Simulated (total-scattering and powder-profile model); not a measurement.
# G(r) of Mn₂As₂O₇ with X-rays and with neutrons

Mn₂As₂O₇ in the monoclinic space group C2/m; a = 6.745 Å, b = 8.756 Å, c = 4.800 Å and β = 102.7°. Both functions were computed from this structure, cut at Q = 27 Å⁻¹.

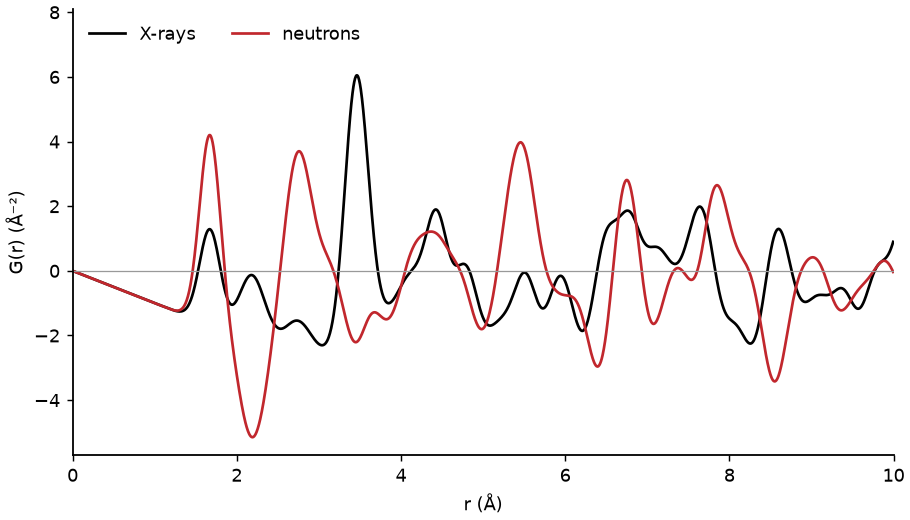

Every pair of atoms contributes at the same distance to both curves, but not with the same weight, since it counts by the product of what both atoms scatter. Mn–As pairs, nearest at 3.41 Å, have a weight of 3.37 with X-rays and −1.38 with neutrons (1 would be a pair of average scatterers). With a negative weight such pairs lower the curve where they lie. X-rays weigh atoms by their electrons (As 33, Mn 25 and O 8), neutrons by nuclear scattering lengths (As 6.6 fm, Mn −3.7 fm and O 5.8 fm).
